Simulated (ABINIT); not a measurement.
# Beyond one shot: LiF (Griceite)

How far does self-consistency move the gap of LiF (Griceite)?

Main program and level: ABINIT 10.8.3; PBE and many-body steps on it, plane waves.

### 1. The starting structure

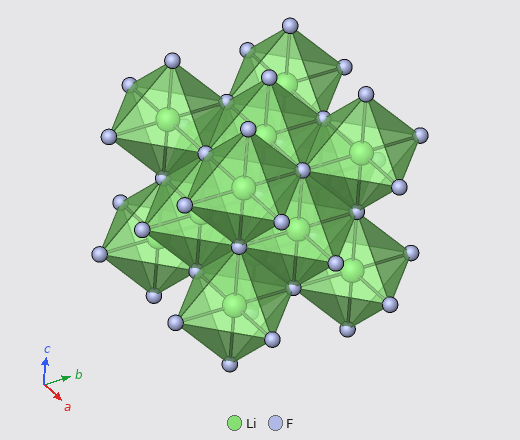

The starting structure, seen from a free direction (lithium green, fluorine light blue). This picture shows the conventional cell, with its axes. Some periodic images of atoms are drawn too.

The cell and positions come from the Crystallography Open Database and are kept as given unless a step says otherwise.

### 2. Empty states on the mesh, 6×6×6 mesh, 88 bands

This step: ABINIT 10.8.3; DFT, PBE, plane waves, norm-conserving pseudopotentials.

The sums over transitions need many empty states on a uniform mesh; this step solves for them.

run.abi reads:

```
acell 3*1.0 Angstrom
rprim 
  -0.000000000000 2.014000000000 2.014000000000
  2.014000000000 -0.000000000000 2.014000000000
  2.014000000000 2.014000000000 -0.000000000000
ntypat 2
znucl 3 9
natom 2
typat 1 2
xred 
  0.000000000000 0.000000000000 0.000000000000
  0.500000000000 0.500000000000 0.500000000000
pp_dirpath "pseudos"
pseudos "Li.upf, F.upf"
ecut 36
ngkpt 6 6 6
nshiftk 1
shiftk 0 0 0
kptopt 1
chksymbreak 0
irdden 1
istwfk *1
nband 88
prtvol 0
optdriver 6
gwr_task "HDIAGO"
paral_kgb 0
occopt 1
indata_prefix "in"
outdata_prefix "out"
tmpdata_prefix "tmp"
```

Launch:

```
> OMP_NUM_THREADS=1 mpirun -n 4 abinit run.abi > log
```

Log:

```text
.Version 10.8.3 of ABINIT. v10.8.2 released Aug 2026.

 Symmetries : space group Fm -3 m (#225); Bravais cF (face-center cubic)
[... echo of the input left out ...]
== DATASET  1 ==================================================================
-   mpi_nproc: 4, omp_nthreads: 1 (-1 if OMP is not activated)

--- !DatasetInfo
iteration_state: {dtset: 1, }
dimensions: {natom: 2, nkpt: 16, mband: 88, nsppol: 1, nspinor: 1, nspden: 1, mpw: 1158, }
cutoff_energies: {ecut:  36.0, pawecutdg:  -1.0, }
[...]
Direct band gap semiconductor
 Fundamental gap:     9.115 (eV)
   VBM:    -0.974 (eV) at k: [ 0.0000E+00,  0.0000E+00,  0.0000E+00]
   CBM:     8.141 (eV) at k: [ 0.0000E+00,  0.0000E+00,  0.0000E+00]
 Direct gap:         9.115 (eV) at k: [ 0.0000E+00,  0.0000E+00,  0.0000E+00]

== END DATASET(S) ==============================================================
================================================================================

 -outvars: echo values of variables after computation  --------
           etotal      0.0000000000E+00
            nband          88
             nkpt          16
          spgroup         225
 [... the other variables as echoed above ...]

 Calculation completed.
```

Wall time 10 s (4 MPI ranks of Intel Xeon Platinum 8175M at 2.50GHz (Skylake/Cascade Lake), shared host); peak memory 0.56 GiB; 41 s of CPU time.

This step gave:

- gap: 9.115 eV
- k of the valence top: 0, 0, 0
- k of the conduction bottom: 0, 0, 0
- least direct gap: 9.115 eV
- k points computed: 16
- lowest point of the top converged band, above the valence top: 153.0877 eV

On this mesh the gap is 9.115 eV.

The density comes from a self-consistent run that is not shown.

### 3. Screening, 6×6×6 mesh, 80 bands, screening to 217.7 eV

The RPA dielectric matrix is built and inverted for each q.

This step: RPA screening on PBE, plane waves, norm-conserving pseudopotentials.

Edit run.abi of step 2 so:

```diff
@@ -20,10 +20,11 @@
 chksymbreak 0
-irdden 1
 istwfk *1
-nband 88
-prtvol 0
-optdriver 6
-gwr_task "HDIAGO"
-paral_kgb 0
 occopt 1
+irdwfk 1
+optdriver 3
+nband 80
+ecuteps 8
+inclvkb 2
+awtr 1
+symchi 1
 indata_prefix "in"
```

Log:

```text
.Version 10.8.3 of ABINIT. v10.8.2 released Aug 2026.

 Symmetries : space group Fm -3 m (#225); Bravais cF (face-center cubic)
[... echo of the input left out ...]
== DATASET  1 ==================================================================
-   mpi_nproc: 4, omp_nthreads: 1 (-1 if OMP is not activated)

--- !DatasetInfo
iteration_state: {dtset: 1, }
dimensions: {natom: 2, nkpt: 16, mband: 80, nsppol: 1, nspinor: 1, nspden: 1, mpw: 1158, }
cutoff_energies: {ecut:  36.0, pawecutdg:  -1.0, }
electrons: {nelect:   1.00000000E+01, charge:   0.00000000E+00, occopt:   1.00000000E+00, tsmear:   1.00000000E-02, }

 SCREENING: Calculation of the susceptibility and dielectric matrices

 Based on a program developped by R.W. Godby, V. Olevano, G. Onida, and L. Reining.
 Incorporated in ABINIT by V. Olevano, G.-M. Rignanese, and M. Torrent.
.Using double precision arithmetic ; gwpc =  8

[... cell and pseudopotentials left out ...]
--------------------------------------------------------------------------------

 ==== K-mesh for the wavefunctions ====
 Number of points in the irreducible wedge :    16
[... list of points left out ...]
 Together with 48 symmetry operations and time-reversal symmetry
 yields   216 points in the full Brillouin Zone.

 ==== Q-mesh for the screening function ====
 Number of points in the irreducible wedge :    16
[... list of points left out ...]
 Together with 48 symmetry operations and time-reversal symmetry
 yields   216 points in the full Brillouin Zone.

 setmesh: FFT mesh size selected  =    24x   24x   24
          total number of points  =        13824

 vcoul_init : cutoff-mode = AUXILIARY_FUNCTION
 q-points for optical limit:   1
     1)      0.000010    0.000020    0.000030

- screening: taking advantage of time-reversal symmetry
- Maximum band index for partially occupied states nbvw = 5
- Remaining bands to be divided among processors   nbcw = 75
- Number of bands treated by each node ~18

 Number of electrons calculated from density =   10.0000; Expected =   10.0000
 average of density, n =  0.090697
 r_s =    1.3807
 omega_plasma =   29.0505 [eV]

 calculating chi0 at frequencies [eV] :
  1    0.000000E+00    0.000000E+00
  2    0.000000E+00    2.905047E+01

--------------------------------------------------------------------------------
  q-point number  1        q = ( 0.000000, 0.000000, 0.000000) [r.l.u.]
--------------------------------------------------------------------------------
[... chi0 elements left out ...]
 For q-point:  0.000010 0.000020 0.000030
  dielectric constant =   1.9675
  dielectric constant without local fields =   2.0770

  Average fulfillment of the sum rule on Im[epsilon] for q-point    1 :     76.32  [%]
[... wings left out ...]
  q-point number  2        q = ( 0.166667, 0.000000, 0.000000) [r.l.u.]
--------------------------------------------------------------------------------
[... chi0 elements left out ...]
  Average fulfillment of the sum rule on Im[epsilon] for q-point    2 :     90.40  [%]

 [... 14 further q-points ...]
```

Run time: 84 s. Hardware: 4 MPI ranks; peak memory 0.7 GiB; 5.6 min of CPU time.

This step gave:

```
ε∞ with local fields, on this mesh, along the program's q direction : 1.968
the same without local fields                                       : 2.077
plasma frequency                                                    : 29.05 eV
plane waves in the screening matrix                                 : 113
```

Local fields lower ε∞ by 5 %.

### 4. G0W0

The self-energy is evaluated for the states that the input lists, and the levels follow from it, in one-shot runs by the linearised quasiparticle equation.

This step: G0W0 on PBE, plane waves, norm-conserving pseudopotentials.

Edit run.abi of step 3 so:

```diff
@@ -23,8 +23,15 @@
 irdwfk 1
-optdriver 3
+optdriver 4
 nband 80
+gwcalctyp 0
+ecutsigx 36
+symsigma 1
+nkptgw 1
+kptgw 
+  0.0000000000 0.0000000000 0.0000000000
+bdgw 
+  3 9
 ecuteps 8
-inclvkb 2
-awtr 1
-symchi 1
+irdscr 1
+ppmodel 1
 indata_prefix "in"
```

Log:

```text
.Version 10.8.3 of ABINIT. v10.8.2 released Aug 2026.

 Symmetries : space group Fm -3 m (#225); Bravais cF (face-center cubic)
[... echo of the input left out ...]
== DATASET  1 ==================================================================
-   mpi_nproc: 4, omp_nthreads: 1 (-1 if OMP is not activated)

--- !DatasetInfo
iteration_state: {dtset: 1, }
dimensions: {natom: 2, nkpt: 16, mband: 80, nsppol: 1, nspinor: 1, nspden: 1, mpw: 1158, }
cutoff_energies: {ecut:  36.0, pawecutdg:  -1.0, }
electrons: {nelect:   1.00000000E+01, charge:   0.00000000E+00, occopt:   1.00000000E+00, tsmear:   1.00000000E-02, }

 SIGMA: Calculation of the GW corrections

 Based on a program developped by R.W. Godby, V. Olevano, G. Onida, and L. Reining.
 Incorporated in ABINIT by V. Olevano, G.-M. Rignanese, and M. Torrent.
.Using double precision arithmetic ; gwpc =  8

[... cell and pseudopotentials left out ...]
--------------------------------------------------------------------------------

 ==== K-mesh for the wavefunctions ====
 Number of points in the irreducible wedge :    16
[... list of points left out ...]
 Together with 48 symmetry operations and time-reversal symmetry
 yields   216 points in the full Brillouin Zone.

 ==== Q-mesh for screening function ====
 Number of points in the irreducible wedge :    16
[... list of points left out ...]
 Together with 48 symmetry operations and time-reversal symmetry
 yields   216 points in the full Brillouin Zone.

 vcoul_init : cutoff-mode = AUXILIARY_FUNCTION
 q-points for optical limit:   1
     1)      0.000010    0.000020    0.000030
 setmesh: FFT mesh size selected  =    30x   30x   30
          total number of points  =        27000

 Number of electrons calculated from density =   10.0000; Expected =   10.0000
 average of density, n =  0.090697
 r_s =    1.3807
 omega_plasma =   29.0505 [eV]

 === KS Band Gaps ===
  >>>> For spin  1
   Minimum direct gap =   9.1146 [eV], located at k-point      :   0.0000  0.0000  0.0000
   Fundamental gap    =   9.1146 [eV], Top of valence bands at :   0.0000  0.0000  0.0000
                                       Bottom of conduction at :   0.0000  0.0000  0.0000
 SIGMA fundamental parameters:
 PLASMON POLE MODEL  1
 number of plane-waves for SigmaX                 1139
 number of plane-waves for SigmaC and W            113
 number of plane-waves for wavefunctions          1139
 number of bands                                    80
 number of independent spin polarizations            1
 number of spinorial components                      1
 number of k-points in IBZ                          16
 number of q-points in IBZ                          16
 number of symmetry operations                      48
 number of k-points in BZ                          216
 number of q-points in BZ                          216
 number of frequencies for dSigma/dE                 9
 frequency step for dSigma/dE [eV]                0.25
 number of omega for Sigma on real axis              0
 max omega for Sigma on real axis  [eV]           0.00
 zcut for avoiding poles [eV]                     0.10

 EPSILON^-1 parameters (SCR file):
 dimension of the eps^-1 matrix on file            113
 dimension of the eps^-1 matrix used               113
 number of plane-waves for wavefunctions          1139
 number of bands                                    80
 number of q-points in IBZ                          16
 number of frequencies                               2
 number of real frequencies                          1
 number of imag frequencies                          1

 matrix elements of self-energy operator (all in [eV])

 Perturbative Calculation

--- !SelfEnergy_ee
iteration_state: {dtset: 1, }
kpoint     : [   0.000,    0.000,    0.000, ]
spin       : 1
KS_gap     :    9.115
QP_gap     :   13.324
Delta_QP_KS:    4.209
data: !SigmaeeData |
     Band     E0 <VxcDFT>   SigX SigC(E0)      Z dSigC/dE  Sig(E)    E-E0       E
        3  -0.974 -23.053 -30.724   4.504   0.828  -0.207 -25.676  -2.623  -3.597
        4  -0.974 -23.053 -30.724   4.504   0.828  -0.207 -25.676  -2.623  -3.597
        5  -0.974 -23.053 -30.724   4.504   0.828  -0.207 -25.676  -2.623  -3.597
        6   8.141 -11.451  -6.592  -3.080   0.892  -0.122  -9.864   1.586   9.727
        7  23.017 -10.011  -3.078  -4.085   0.883  -0.133  -7.498   2.513  25.530
        8  23.017 -10.011  -3.078  -4.085   0.883  -0.133  -7.498   2.513  25.530
        9  23.017 -10.011  -3.078  -4.085   0.883  -0.133  -7.498   2.513  25.530

== END DATASET(S) ==============================================================
================================================================================

 -outvars: echo values of variables after computation  --------
           etotal      0.0000000000E+00
            nband          80
             nkpt          16
          spgroup         225
 [... the other variables as echoed above ...]

 Calculation completed.
```

Run time: 6.6 s. Hardware: 4 MPI ranks; peak memory 0.65 GiB.

Numbers from this step:

```yaml
g0w0_gap_on_the_points_computed: 13.32 eV
starting_gap_on_the_mesh: 9.115 eV
k_of_the_valence_top: 0, 0, 0
k_of_the_conduction_bottom: 0, 0, 0
z_at_the_valence_top: 0.828
z_at_the_conduction_bottom: 0.892
least_direct_g0w0_gap_on_the_computed_points: 13.32 eV
```

The gap on the mesh goes from 9.11 eV to 13.32 eV, a correction of +4.21 eV.

### 5. QSGW, cycle 1

This step: QSGW on PBE, plane waves, norm-conserving pseudopotentials.

Edit run.abi of step 4 so:

```diff
@@ -25,10 +25,40 @@
 nband 80
-gwcalctyp 0
+gwcalctyp 28
 ecutsigx 36
-symsigma 1
-nkptgw 1
+symsigma 0
+nkptgw 16
 kptgw 
   0.0000000000 0.0000000000 0.0000000000
+  0.1666666667 0.0000000000 0.0000000000
+  0.3333333333 0.0000000000 0.0000000000
+  0.5000000000 0.0000000000 0.0000000000
+  0.1666666667 0.1666666667 0.0000000000
+  0.3333333333 0.1666666667 0.0000000000
+  0.5000000000 0.1666666667 0.0000000000
+  -0.3333333333 0.1666666667 0.0000000000
+  -0.1666666667 0.1666666667 0.0000000000
+  0.3333333333 0.3333333333 0.0000000000
+  0.5000000000 0.3333333333 0.0000000000
+  -0.3333333333 0.3333333333 0.0000000000
+  0.5000000000 0.5000000000 0.0000000000
+  0.5000000000 0.3333333333 0.1666666667
+  -0.3333333333 0.3333333333 0.1666666667
+  -0.3333333333 0.5000000000 0.1666666667
 bdgw 
-  3 9
+  1 12
+  1 12
+  1 12
+  1 12
+  1 12
+  1 12
+  1 12
+  1 12
+  1 12
+  1 12
+  1 12
+  1 12
+  1 12
+  1 12
+  1 12
+  1 12
 ecuteps 8
@@ -36,2 +66,3 @@
 ppmodel 1
+rhoqpmix 0.3
 indata_prefix "in"
```

Log:

```text
.Version 10.8.3 of ABINIT. v10.8.2 released Aug 2026.

 Symmetries : space group Fm -3 m (#225); Bravais cF (face-center cubic)
[... echo of the input left out ...]
== DATASET  1 ==================================================================
-   mpi_nproc: 4, omp_nthreads: 1 (-1 if OMP is not activated)

--- !DatasetInfo
iteration_state: {dtset: 1, }
dimensions: {natom: 2, nkpt: 16, mband: 80, nsppol: 1, nspinor: 1, nspden: 1, mpw: 1158, }
cutoff_energies: {ecut:  36.0, pawecutdg:  -1.0, }
electrons: {nelect:   1.00000000E+01, charge:   0.00000000E+00, occopt:   1.00000000E+00, tsmear:   1.00000000E-02, }

 SIGMA: Calculation of the GW corrections

 Based on a program developped by R.W. Godby, V. Olevano, G. Onida, and L. Reining.
 Incorporated in ABINIT by V. Olevano, G.-M. Rignanese, and M. Torrent.
.Using double precision arithmetic ; gwpc =  8

[... cell and pseudopotentials left out ...]
--------------------------------------------------------------------------------

 ==== K-mesh for the wavefunctions ====
 Number of points in the irreducible wedge :    16
[... list of points left out ...]
 Together with 48 symmetry operations and time-reversal symmetry
 yields   216 points in the full Brillouin Zone.

 ==== Q-mesh for screening function ====
 Number of points in the irreducible wedge :    16
[... list of points left out ...]
 Together with 48 symmetry operations and time-reversal symmetry
 yields   216 points in the full Brillouin Zone.

 vcoul_init : cutoff-mode = AUXILIARY_FUNCTION
 q-points for optical limit:   1
     1)      0.000010    0.000020    0.000030
 setmesh: FFT mesh size selected  =    30x   30x   30
          total number of points  =        27000

 Number of electrons calculated from density =   10.0000; Expected =   10.0000
[...]
QP_gap     :   19.850
Delta_QP_KS:    5.649
data: !SigmaeeData |
     Band     E_DFT   <VxcDFT>   E(N-1)  <Hhartree>   SigX  SigC[E(N-1)]    Z     dSigC/dE  Sig[E(N)]  DeltaE  E(N)_pert E(N)_diago
[...]
--- !SelfEnergy_ee
iteration_state: {dtset: 1, }
kpoint     : [  -0.333,    0.500,    0.167, ]
spin       : 1
KS_gap     :   15.738
QP_gap     :   21.988
Delta_QP_KS:    6.250
data: !SigmaeeData |
     Band     E_DFT   <VxcDFT>   E(N-1)  <Hhartree>   SigX  SigC[E(N-1)]    Z     dSigC/dE  Sig[E(N)]  DeltaE  E(N)_pert E(N)_diago
[...]
11    30.696    -8.809    30.696    39.505    -2.322    -4.277     1.000     0.000    -6.599     2.210    32.906    32.922
       12    32.980   -11.717    32.980    44.697    -4.291    -4.893     1.000     0.000    -9.184     2.533    35.513    35.519

 New Fermi energy :        1.061359E-01 Ha ,    2.888106E+00 eV
 New Exchange energy :    -6.079981E+00 Ha ,   -1.654447E+02 eV

 === QP Band Gaps ===
  >>>> For spin  1
   Minimum direct gap =  14.0638 [eV], located at k-point      :   0.0000  0.0000  0.0000
   Fundamental gap    =  14.0638 [eV], Top of valence bands at :   0.0000  0.0000  0.0000
                                       Bottom of conduction at :   0.0000  0.0000  0.0000

 writing QP data on file : out_QPS

 Convergence of QP corrections
 >>>>> For spin  1 <<<<<
.  kptgw no:  1; Maximum DeltaE = ( -10.077   0.107) for band index:  1
.  kptgw no:  2; Maximum DeltaE = ( -10.047   0.031) for band index:  1
.  kptgw no:  3; Maximum DeltaE = ( -10.003   0.022) for band index:  1
[...]
.  kptgw no: 15; Maximum DeltaE = ( -10.004   0.007) for band index:  1
.  kptgw no: 16; Maximum DeltaE = ( -10.007   0.006) for band index:  1

== END DATASET(S) ==============================================================
================================================================================

 -outvars: echo values of variables after computation  --------
           etotal      0.0000000000E+00
            nband          80
             nkpt          16
          spgroup         225
 [... the other variables as echoed above ...]

 Calculation completed.
```

Wall time 11 min (4 MPI ranks); peak memory 0.82 GiB.

Numbers from this step:

| Property | Result |
| --- | --- |
| quasiparticle gap on the mesh | 14.06 eV |
| gap of the density functional on the mesh | 9.115 eV |
| k of the valence top | 0, 0, 0 |
| k of the conduction bottom | 0, 0, 0 |
| Z at the valence top | 1 |
| Z at the conduction bottom | 1 |
| least direct quasiparticle gap on the computed points | 14.06 eV |

Against G0W0 in ABINIT (6×6×6 mesh, 80 bands, screening to 217.7 eV, Godby-Needs plasmon pole), the gap moves by +0.740 eV.

(Continued in part 2 of 5.)

[Paths, hosts, dates, memory and timing lines, banners, echoed tables and standing remarks are left out of the program output.]

[Logs are printed without paths, hosts, clocks, repeated set-up lines and the standing remarks that a program may print on its own settings, such as how far it seeks lower states.]

[Runs of the session that timed out or met a known fault of the program may be left out.]

[Hosts, paths, dates, database ids (printed as entryN), source tags and the programs' standing remarks are cut or masked in the printed files.]

[G0W0 gaps are taken among the corrected bands and points alone; a level outside them can change the order at an edge.]

[Where the unnamed code stands beside ABINIT at settings called matched, ABINIT's density can come from a denser mesh and the files from another edition; pairs whose starting gaps differed by over 0.03 eV were left out, so agreement reads better than it is.]
